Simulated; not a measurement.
# ZnO(100) seen layer by layer

A slab of ZnO (space group P6₃mc) with (100) faces, 14 atomic planes thick (a = 3.249 Å and b = 5.206 Å in the plane). Left: states weighed by their share in the top layers of the slab and the vacuum above. Right: by their share in a slice in the middle. Calculated with the PBEsol functional (a plane-wave cutoff of 420 eV and 8 × 6 × 1 k-points). Zero is the highest filled state on the path.

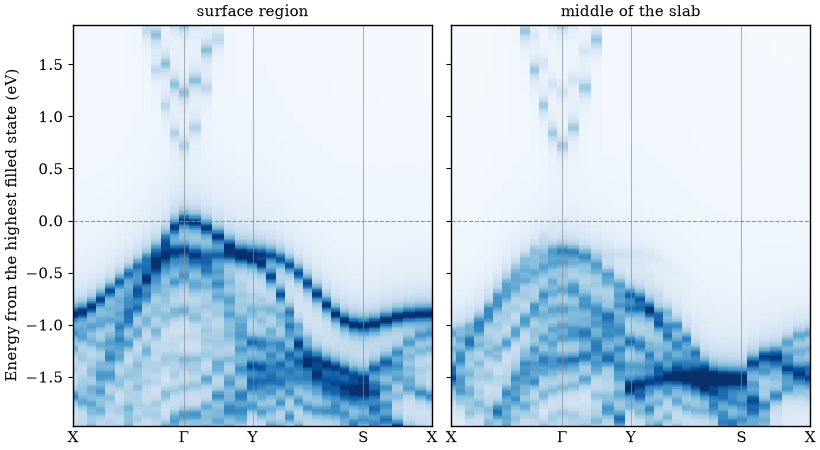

The most surface-bound level at the labelled points is the one at −1.01 eV at S, with 96 % of its weight in the two outer regions.

| point | energy (eV) | weight in the two outer regions (%) | weight in the middle region (%) |
| --- | --- | --- | --- |
| S | −1.01 | 96 | 0 |
| X | −0.90 | 95 | 0 |
| Γ | 0.00 | 85 | 0 |

That is how surface states and resonances show up in a slab. For comparison, half of all levels shown have more than 24 % of their weight in the outer regions and more than 12 % in the middle one. In a film of 14 planes other surface states can reach the middle too and so miss this list.

For this picture levels are drawn 100 meV wide (full width at half height), and joined by number between the computed points, so a crossing can look like a narrow gap; dark means much weight. Each panel has its own colour scale. Spin–orbit coupling is left out.

Measured cost: 4.2 min on 4 threads of Arm Neoverse V2, shared host (SCF, states at listed k-points and DOS, PBEsol, ZnO, 28 atoms, k-mesh 8×6×1, cutoff 420 eV).
